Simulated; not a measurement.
# Magnetic order in a calculation of NaFeO₂

NaFeO₂ in the hexagonal space group P6₃/mmc. Collinear spins, LDA+U. Arrows show the moments; their direction in space is only a way to draw them. Other atoms are drawn small. Thin lines mark a cell that repeats in the calculation.

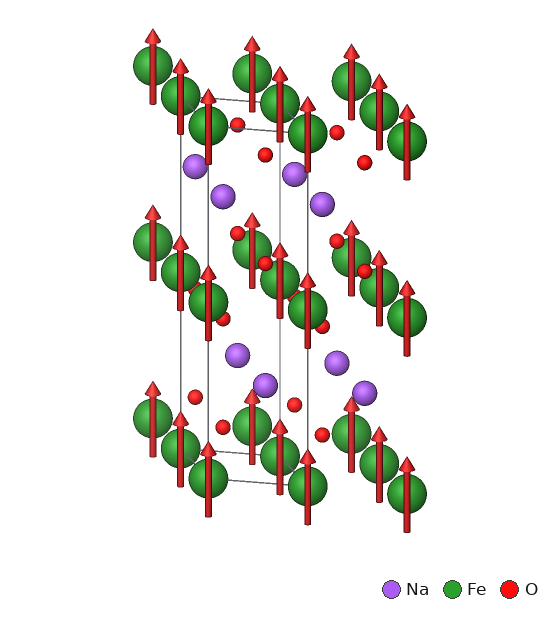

The Fe atoms carry 3.88 μB each, as the program attributes them to the atoms. Weaker moments, up to 0.33 μB on O, have no arrow. All Fe moments point the same way: the order is ferromagnetic. One run doesn't tell whether another order has a lower energy.

Measured cost: 30 s on 4 threads of Arm Neoverse V1, shared host (SCF, LDA+U, spin-polarised, NaFeO2, 8 atoms, k-mesh 12×12×4, cutoff 420 eV).
